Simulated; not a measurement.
# Neighbours in Na₃SbO₃, shell by shell

Na₃SbO₃ in the cubic space group I4̄3m; a = 9.625 Å. Cell and atoms were relaxed with PBE.

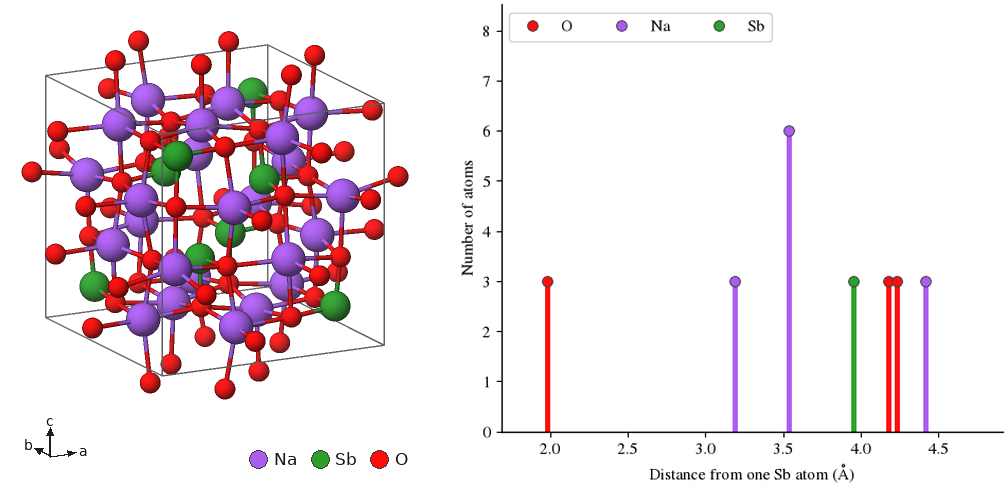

Counting outward from one Sb, the atoms come in shells: 3 O at 1.99 Å, 3 Na at 3.19 Å, 6 Na at 3.54 Å and 3 Sb at 3.95 Å. These are the distances at which a pair distribution function of the crystal peaks. The nearest other Sb atoms lie 3.95 Å away, 1.99 times as far as the first shell.

| distance (Å) | element | atoms |
| --- | --- | --- |
| 1.985 | O | 3 |
| 3.192 | Na | 3 |
| 3.540 | Na | 6 |
| 3.955 | Sb | 3 |
| 4.176 | O | 3 |
| 4.232 | O | 3 |
| 4.420 | Na | 3 |

The run says nothing on whether this crystal structure is the stable one.

Cost of the run (cell relaxation, PBE, Na3SbO3, 28 atoms, k-mesh 4×4×4, cutoff 420 eV): 94 s of wall time on 4 threads of Arm Neoverse V2, shared host.
